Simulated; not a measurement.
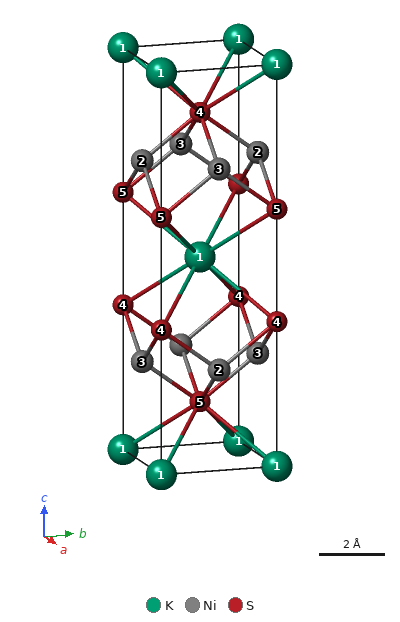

Fig. 1: The structure (ball-and-stick view of the cell 2 times as large as that of the calculation, set on its symmetry axes, seen slightly off an axis; atoms are numbered from 1 in the order of the input).

## Single-point calculation of KNi$_{2}$S$_{2}$

KNi$_{2}$S$_{2}$ (I4/mmm, 5 atoms in the cell), computed with DFT PBE, scalar-relativistic, plane waves, PAW, spin-polarised.

The structure derives from an entry of the Crystallography Open Database. It belongs to a series of runs on one base structure; here: input drawn at random. Figures and captions count atoms from 1; the log counts them from 0 in places.

### The input
```yaml
crystal:
  lattice:
    - [-1.8955, 1.8955, 6.4145]
    - [1.8955, -1.8955, 6.4145]
    - [1.8955, 1.8955, -6.4145]
  atoms:
    - { symbol: K, position: [0.0, 0.0, 0.0] }
    - { symbol: Ni, position: [0.75, 0.25, 0.5], spin: 1.07 }
    - { symbol: Ni, position: [0.25, 0.75, 0.5], spin: 1.07 }
    - { symbol: S, position: [0.36, 0.36, 0.0], spin: 0.21 }
    - { symbol: S, position: [0.64, 0.64, 0.0], spin: 0.21 }
basis:
  ecutwfc: 420
kpoints:
  mp_grid: { grid: [2, 2, 2] }
hamiltonian:
  xc: pbe
scf:
  occupations: { method: gaussian, width: 0.1 }
  lower_state_search: "off"
output:
  forces: true
  stress: true
  eigenvalues: true
  populations: true
magnetization:
  spin_polarized: true
```

Run on 1 thread of an x86-64 CPU, shared host.

Launched with:
```bash
dft run input.yaml --threads 1 --pin off --max-ram 1331MiB --backend cpu --events-out ev --progress --plain --runs-dir out
```

### Log
```
basis.fft_grid_basis auto: the FFT boxes are laid along the combinations [[1, 0, 1], [0, 1, 1], [0, 0, 1]] of the cell's own vectors, 3.791, 3.791 and 6.952 Å long. The dense box has 27×27×48 points. Along the cell's own vectors, as sized, it would have 48×48×48, 3.16 times as many. Of the 16 symmetry operations that the crystal satisfies within crystal.symmetry.tolerance (time reversal apart; of a slab, those that keep its plane) the dense box along the cell's own vectors carries 16, and the one as laid loses 12 of those. basis.fft_grid_basis: typed keeps the cell's own vectors: state it where this run's energies or levels are differenced outside the engine with another run's, or held beside a run that keeps those vectors.
Engine: dft, x86_64-unknown-linux-gnu
Pseudopotentials: kind: paw
Pseudopotential: K, paw, valence charge 9, recommended cutoff 420 eV (normal), K.paw
Pseudopotential: Ni, paw, valence charge 18, recommended cutoff 420 eV (normal), Ni.paw
Pseudopotential: S, paw, valence charge 6, recommended cutoff 420 eV (normal), S.paw
Functional definition: PBE
  parameter kappa = 0.804
  parameter beta = 0.06672455060314922
  exchange = pbe_x(kappa = kappa, mu = beta*pi^2/3)
  correlation = pbe_c(beta = beta)
Crystal: 5 atoms, lattice volume = 92.187 Å³
Basis set: ecut = 420 eV, 1817 PW (Γ), FFT grids on a1+a3, a2+a3, a3, exchange–correlation on 54×54×96 points (8 copies of the dense FFT grid, shifted against one another)
Bands: 36, of which v1, the nominal top of the filled ones, is band 29 counted from 1 (28 counted from 0)
Symmetry: 16 space group operations
Space group: I4/mmm (ITA 139), of the structure as read, at distance tolerance 4.5e-5 Å
Magnetic group: BNS 139.531 (UNI 1191), of the structure as read, at distance tolerance 4.5e-5 Å
k-points: 4 of 8
Non-local potential: K, projectors of the file, l = 0: 3, l = 1: 2, l = 2: 2
Non-local potential: Ni, projectors of the file, l = 0: 3, l = 1: 2, l = 2: 3, l = 3: 1
Non-local potential: S, projectors of the file, l = 0: 2, l = 1: 2, l = 2: 2
PAW form: soft (Blöchl's): semilocal exchange-correlation on the pseudo side does not see the compensation charge
PAW one-centre angular grid: K, 110 points (default); XC on 64 Gauss nodes
PAW one-centre angular grid: Ni, 590 points (default); XC on 64 Gauss nodes
PAW one-centre angular grid: S, 110 points (default); XC on 64 Gauss nodes
Initial density: superposition of atomic densities (chi_scale 0.1, normalization cell, long waves kept (reshape's long-wave potential 0.06 eV rms))
Starting moments: Σ|m| = 2.56 μB on 4 of 5 sites
Initial wavefunctions: pseudopotential atomic-orbital guess
Functional: x = pbe(κ = 0.804, μ = 0.2195149727645171), c = pbe(β = 0.06672455060314922)
SCF iter   1: F=—  HF=-15026.065920 eV  |F-HF|=—  |Δ(HF+E_count)|=         —  Δρ=1.22e-1 (↑3.48e-2 ↓1.22e-1)  dr2=1.77e1  dr2_m=1.97e0  M=0.905 μB ∫|m|=0.951 μB  β_m=0.30  ethr=3.10e-3  ⟨swp⟩=8.4  Hψ=1189  notcnv=0
preconditioner: auto → Resta (q_TF=auto, 2.518 Å⁻¹)  ε∞=7.0  [insulator: Δε(μ)=0.184 eV  Ē_g=9.890 eV  σ=0.100 eV  W_gap=0.63  n_scr=24 (ndim 8)  ℏωp=24.2 eV  f_vac=0.000  D(μ)=4.73/eV (n_scr^D=42)  ε∞_Penn≈7.0]
spin=Collinear: Resta preconditioning applied to the charge; magnetization (m = ρ↑ − ρ↓) channel mixes plain (no charge-response kernel on spin).
SCF iter   2: F=—  HF=-15024.709189 eV  |F-HF|=—  |Δ(HF+E_count)|=    1.36e0  Δρ=5.78e-2 (↑2.83e-2 ↓5.78e-2)  dr2=5.16e0  dr2_m=2.39e-1  M=2.270 μB ∫|m|=2.320 μB  β_m=1.00  ethr=3.10e-3  ⟨swp⟩=3.0  Hψ=671  notcnv=0  defer=18
preconditioner: auto → Kerker (q_TF=auto, 2.518 Å⁻¹)  [metal: Δε(μ)=0.069 eV  Ē_g=9.304 eV  σ=0.100 eV  W_gap=0.36  n_scr=24 (ndim 8)  ℏωp=24.2 eV  f_vac=0.001  D(μ)=8.15/eV (n_scr^D=120)]
spin=Collinear: Kerker preconditioning applied to the charge; magnetization (m = ρ↑ − ρ↓) channel mixes plain (no charge-response kernel on spin).
SCF iter   3: F=—  HF=-15023.992048 eV  |F-HF|=—  |Δ(HF+E_count)|=   7.17e-1  Δρ=2.87e-2 (↑1.34e-2 ↓2.87e-2)  dr2=7.33e-1  dr2_m=2.73e-1  M=1.888 μB ∫|m|=1.959 μB  β_m=0.30  ethr=3.10e-3  ⟨swp⟩=2.5  Hψ=514  notcnv=0  defer=12
SCF iter   4: F=—  HF=-15023.843202 eV  |F-HF|=—  |Δ(HF+E_count)|=   1.49e-1  Δρ=8.88e-3 (↑8.88e-3 ↓8.35e-3)  dr2=3.43e-1  dr2_m=4.17e-3  M=2.200 μB ∫|m|=2.271 μB  β_m=0.30  ethr=1.29e-3  ⟨swp⟩=2.8  Hψ=543  notcnv=0  defer=12
SCF iter   5: F=—  HF=-15023.848847 eV  |F-HF|=—  |Δ(HF+E_count)|=   5.65e-3  Δρ=6.34e-3 (↑6.34e-3 ↓3.56e-3)  dr2=1.26e-1  dr2_m=5.06e-3  M=2.164 μB ∫|m|=2.238 μB  β_m=0.30  ethr=6.01e-4  ⟨swp⟩=2.2  Hψ=345  notcnv=0  defer=12
Mixer restart at iter 5: flushing history
spin-set hold released at iteration 5 (site moments contracting): the magnetisation degrees of freedom join the quasi-Newton model from the next iteration; the mixer history was flushed
SCF iter   6: F=—  HF=-15023.855101 eV  |F-HF|=—  |Δ(HF+E_count)|=   6.25e-3  Δρ=4.45e-3 (↑4.45e-3 ↓3.89e-3)  dr2=4.69e-2  dr2_m=1.00e-2  M=2.116 μB ∫|m|=2.194 μB  β_m=0.48  ethr=2.21e-4  ⟨swp⟩=1.1  Hψ=277  notcnv=0  defer=12
SCF iter   7: F=—  HF=-15023.864546 eV  |F-HF|=—  |Δ(HF+E_count)|=   9.45e-3  Δρ=5.22e-3 (↑3.69e-3 ↓5.22e-3)  dr2=8.43e-2  dr2_m=9.13e-4  M=2.155 μB ∫|m|=2.238 μB  β_m=0.41  ethr=8.23e-5  ⟨swp⟩=2.1  Hψ=430  notcnv=0  defer=12
SCF iter   8: F=—  HF=-15023.859706 eV  |F-HF|=—  |Δ(HF+E_count)|=   4.84e-3  Δρ=3.64e-3 (↑9.13e-4 ↓3.64e-3)  dr2=1.22e-2  dr2_m=2.96e-3  M=2.071 μB ∫|m|=2.156 μB  β_m=0.70  ethr=8.23e-5  ⟨swp⟩=2.1  Hψ=426  notcnv=0  defer=12
SCF iter   9: F=—  HF=-15023.858720 eV  |F-HF|=—  |Δ(HF+E_count)|=   9.86e-4  Δρ=5.62e-4 (↑5.23e-4 ↓5.62e-4)  dr2=1.48e-3  dr2_m=1.15e-4  M=2.084 μB ∫|m|=2.168 μB  β_m=0.80  ethr=2.14e-5  ⟨swp⟩=1.8  Hψ=366  notcnv=0  defer=12
SCF iter  10: F=—  HF=-15023.858543 eV  |F-HF|=—  |Δ(HF+E_count)|=   1.77e-4  Δρ=4.21e-4 (↑1.84e-4 ↓4.21e-4)  dr2=3.17e-4  dr2_m=1.55e-5  M=2.082 μB ∫|m|=2.164 μB  β_m=0.90  ethr=2.60e-6  ⟨swp⟩=2.0  Hψ=413  notcnv=0  defer=12
SCF iter  11: F=—  HF=-15023.858567 eV  |F-HF|=—  |Δ(HF+E_count)|=   2.33e-5  Δρ=1.54e-4 (↑3.37e-5 ↓1.54e-4)  dr2=7.71e-6  dr2_m=5.51e-6  M=2.079 μB ∫|m|=2.159 μB  β_m=0.95  ethr=5.56e-7  ⟨swp⟩=1.2  Hψ=290  notcnv=0  defer=12
SCF iter  12: F=—  HF=-15023.858586 eV  |F-HF|=—  |Δ(HF+E_count)|=   1.90e-5  Δρ=2.49e-4 (↑5.70e-5 ↓2.49e-4)  dr2=6.36e-5  dr2_m=8.77e-6  M=2.078 μB ∫|m|=2.157 μB  β_m=0.95  ethr=1.35e-8  ⟨swp⟩=2.1  Hψ=501  notcnv=0  defer=12
SCF iter  13: F=—  HF=-15023.858584 eV  |F-HF|=—  |Δ(HF+E_count)|=   2.07e-6  Δρ=4.22e-5 (↑1.28e-5 ↓4.22e-5)  dr2=1.41e-6  dr2_m=2.94e-7  M=2.080 μB ∫|m|=2.160 μB  β_m=0.98  ethr=1.35e-8  ⟨swp⟩=2.1  Hψ=445  notcnv=0  defer=12
SCF iter  14: F=—  HF=-15023.858584 eV  |F-HF|=—  |Δ(HF+E_count)|=   4.95e-8  Δρ=8.16e-6 (↑8.16e-6 ↓7.84e-6)  dr2=2.59e-7  dr2_m=1.81e-8  M=2.081 μB ∫|m|=2.161 μB  β_m=0.99  ethr=2.48e-9  ⟨swp⟩=2.5  Hψ=465  notcnv=0  defer=12
SCF iter  15: F=—  HF=-15023.858584 eV  |F-HF|=—  |Δ(HF+E_count)|=   1.82e-7  Δρ=2.14e-5 (↑6.24e-6 ↓2.14e-5)  dr2=4.99e-7  dr2_m=6.00e-8  M=2.081 μB ∫|m|=2.161 μB  β_m=0.90  ethr=1.75e-10  ⟨swp⟩=10.0  Hψ=1294  notcnv=0
SCF iter  16: F=-15023.858584 eV  HF=-15023.858584 eV  |F-HF|=2.94e-9  |Δ(HF+E_count)|=  3.09e-11  Δρ=2.06e-6 (↑1.19e-6 ↓2.06e-6)  dr2=2.39e-9  dr2_m=1.45e-9  M=2.082 μB ∫|m|=2.161 μB  ethr=1.75e-10  ⟨swp⟩=3.5  Hψ=1040  notcnv=0
SCF 1 converged in 16 iterations: F = -15023.858584 eV  dr2 = 2.39e-9
  greatest PAW one-centre occupation: 1.001 electrons in one spin orbital (limit 2), on the Ni atom at site 1 (counted from 0), in its partial waves of l = 1
```

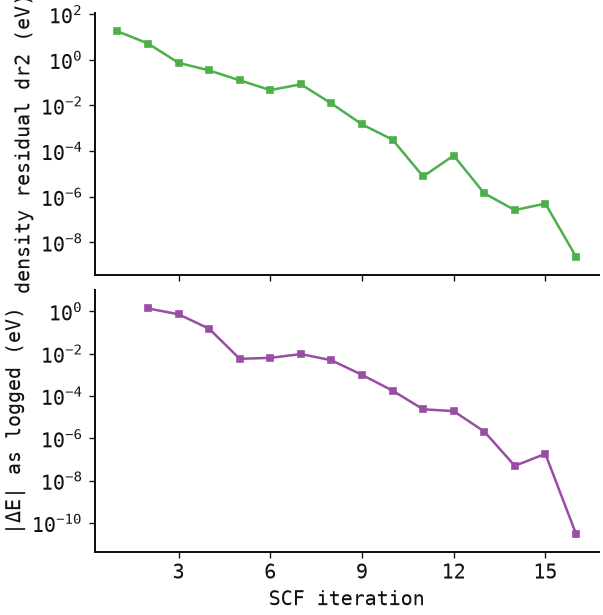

Fig. 2: Convergence of the self-consistent field: density residual dr2 and size of the energy change against the SCF iteration. The residual comes down, with one marked jump up, by a factor of about 8, at step 12.

```
SCF converged after 16 iterations
Magnetization: 2.0817 μB (29.5408 up, 27.4592 down)
Absolute magnetization: 2.1612 μB (∫|ρ↑−ρ↓|, with the PAW one-centre terms)
Spin contamination: 0.0092 ħ² per cell (⟨S²⟩ above its minimum at these occupations)
Per-site moments (μB) at R_I (Å): [(0.010050992634692654, 1.3310188081938166), (0.7645133068326614, 0.9747906073696432), (0.7645133068326613, 0.9747906073696432), (0.19233701066126485, 0.9747906073696432), (0.19233701066126438, 0.9747906073696432)]
Free energy (F): -15023.858584 eV
Harris-Foulkes:  -15023.858584 eV  (|F-HF|=2.94e-9)
Internal energy: -15023.805630 eV  (E = F + TS)
E sigma→0 (E₀):  -15023.832107 eV
Entropy (-TS):   -0.052954 eV (-10.591 meV/atom)
Fermi energy:    9.187425 eV
--- Per-component energies (eV) ---
  E_band       = -931.046110
  E_kinetic    = 1032.170013
  E_local      = -12265.701955  (includes V_loc(G=0)·N_el)
  E_nonlocal   = 1352.854686
  E_hartree    = 5306.213759
  E_xc         = -496.916766
  E_vxc        = -555.786022  (∫ρ·V_xc dr)
  E_paw        = -5251.747369  (= ΣΔE_a)
  E_vpaw       = -1107.014281  (= ΣTr[D̂ρ^β])
  E_aug_tail   = 0.001062  (compensation charges beyond the density's cutoff)
  E_ewald      = -4700.679060
  E_smearing   = -0.052954  (= −TS)
  E_closure    = 0.000000  (closes the sum)
  Σ components = -15023.858584   (vs F -15023.858584, Δ=0.00e0)
--- Forces (eV/Å), atoms counted from 1 ---
  atom   1  K     -0.00000000    -0.00000000    -0.00000000
  atom   2  Ni     0.00000000    -0.00000000     0.00000000
  atom   3  Ni    -0.00000000    -0.00000000     0.00000000
  atom   4  S      0.00000000    -0.00000000    -1.68151771
  atom   5  S      0.00000000    -0.00000000     1.68151771
  max |Σ_I F_I| component: 1.11e-15 eV/Å
--- Stress (GPa, compression-positive) ---
       -2.772210       0.000000       0.000000
        0.000000      -2.772210       0.000000
        0.000000      -0.000000      -5.240313
  P = ⅓ Tr σ = -3.5949 GPa (-35.949 kbar)
--- Band table (eV; the first three rows and the last of 8) ---
  k-point 0 ↑: bands = ["-94.4958", "-94.4879", "-54.9171", "-54.9171", "-54.9009", "-54.8916", "-54.8714", "-54.8714", "-21.3384", "-5.1979", "-5.0631", "-4.7575", "-4.7575", "-3.7765", "3.0681", "4.6456", "4.7252", "4.7252", "5.3954", "5.3954", "5.8989", "7.0910", "7.2481", "7.8194", "7.8389", "7.8389", "8.1499", "9.0343", "9.2647", "9.2647", "10.8178", "12.5033", "13.0287", "13.6904", "14.6134", "15.5081"]
  k-point 1 ↑: bands = ["-94.4918", "-94.4918", "-54.9222", "-54.9222", "-54.8962", "-54.8962", "-54.8673", "-54.8673", "-21.2934", "-5.0202", "-5.0180", "-4.7874", "-4.0777", "-3.9257", "3.1636", "3.2443", "4.7480", "4.8112", "4.9004", "5.7487", "6.4711", "6.4839", "6.5970", "6.7012", "7.3954", "7.3956", "7.4710", "7.4963", "8.3536", "8.3556", "12.3763", "13.5373", "13.6843", "13.8998", "15.4641", "16.0672"]
  k-point 2 ↑: bands = ["-94.4918", "-94.4918", "-54.8963", "-54.8963", "-54.8948", "-54.8948", "-54.8943", "-54.8943", "-21.3150", "-5.4004", "-4.8466", "-4.7204", "-4.2533", "-3.9689", "3.3484", "3.5192", "4.6858", "4.9957", "5.0556", "5.0602", "6.7838", "6.7899", "6.9298", "6.9844", "7.1461", "7.1613", "8.5465", "8.6599", "8.7590", "8.9465", "12.2691", "13.0029", "13.5849", "14.7945", "14.8882", "15.4898"]
  k-point 3 ↓: bands = ["-93.5671", "-93.5589", "-54.0614", "-54.0517", "-53.9810", "-53.9810", "-53.9333", "-53.9333", "-21.3342", "-5.3871", "-4.7494", "-4.7494", "-4.1361", "-4.0829", "4.0841", "4.2602", "5.1508", "5.1508", "5.6937", "5.6937", "6.7188", "7.8143", "8.0142", "8.2109", "8.4963", "8.6115", "8.6115", "9.1867", "9.9584", "9.9584", "12.3622", "12.3655", "12.6393", "14.6628", "14.8025", "15.4172"]
--- Löwdin populations: 5 sites ---
  site symbol       q [e]    m [muB]
     0      K      8.2572     0.0037
     1     Ni     17.4161     0.7259
     2     Ni     17.4161     0.7259
     3      S      6.6566     0.3278
     4      S      6.6566     0.3278
  spilling = 0.010481 (of n_electrons = 57.000000)
```

### File populations.tsv
```
# site	symbol	l	j	q_up	q_dn
# orbitals = lowdin
# n_electrons = 57.000000
# spilling = 0.010481
0	K	0_3S	-	0.987902	0.988016
0	K	0_4S	-	0.146266	0.142869
0	K	1_3P	-	2.996282	2.995831
1	Ni	0_3S	-	0.998322	0.998355
1	Ni	0_4S	-	0.289711	0.288976
1	Ni	1_3P	-	2.999117	2.998802
1	Ni	2_3D	-	4.783854	4.058949
2	Ni	0_3S	-	0.998322	0.998355
2	Ni	0_4S	-	0.289711	0.288976
2	Ni	1_3P	-	2.999117	2.998802
2	Ni	2_3D	-	4.783854	4.058949
3	S	0_3S	-	0.907678	0.904583
3	S	1_3P	-	2.584532	2.259837
4	S	0_3S	-	0.907678	0.904583
4	S	1_3P	-	2.584532	2.259837
```

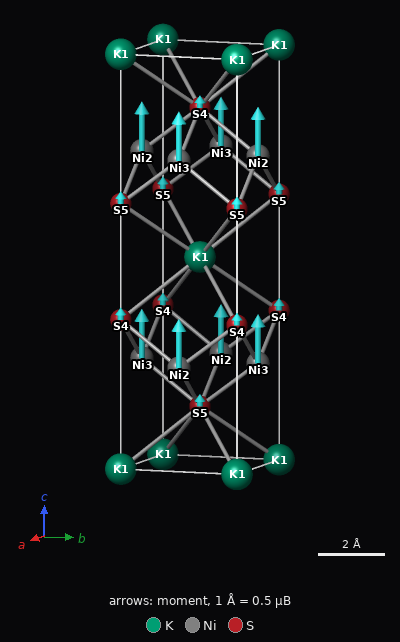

Fig. 3: Magnetic moments of the sites as teal arrows (ball-and-stick view of the cell 2 times as large as that of the calculation, set on its symmetry axes, seen slightly off an axis; atoms are numbered from 1 in the order of the input); small moments hardly show. The run is collinear, so the axis drawn is arbitrary. Site moments: Ni2, Ni3 (0.76 μB); S4, S5 (0.19 μB). They are counted near the atoms and needn't add up to the moment of the cell.

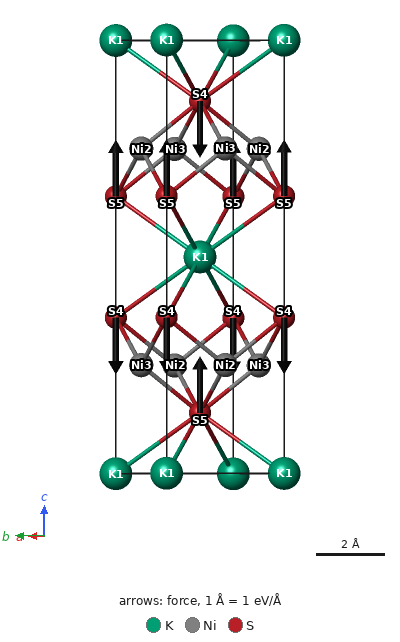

Fig. 4: Forces on the atoms as black arrows (ball-and-stick view of the cell 2 times as large as that of the calculation, set on its symmetry axes, seen at an oblique angle; atoms are numbered from 1 in the order of the input). The largest act on S4, S5 (1.68 eV/Å). 

### Key numbers

- outcome: converged
- space group (tolerance 0.01 Å): I4/mmm (139)
- electrons treated: 57
- free energy: −15023.8586 eV
- Fermi energy: 9.187 eV
- gap on the k-point mesh: none (metallic)
- net moment of the cell: 2.08 μB
- integrated absolute moment: 2.16 μB
- pressure: −3.59 GPa
- largest force (length of the vector): 1.682 eV/Å
- wall time: 6.7 s
- peak memory: 0.36 GiB

### Notes

The k-point mesh is coarse (a preliminary or cheap run), so energies and forces are approximate.
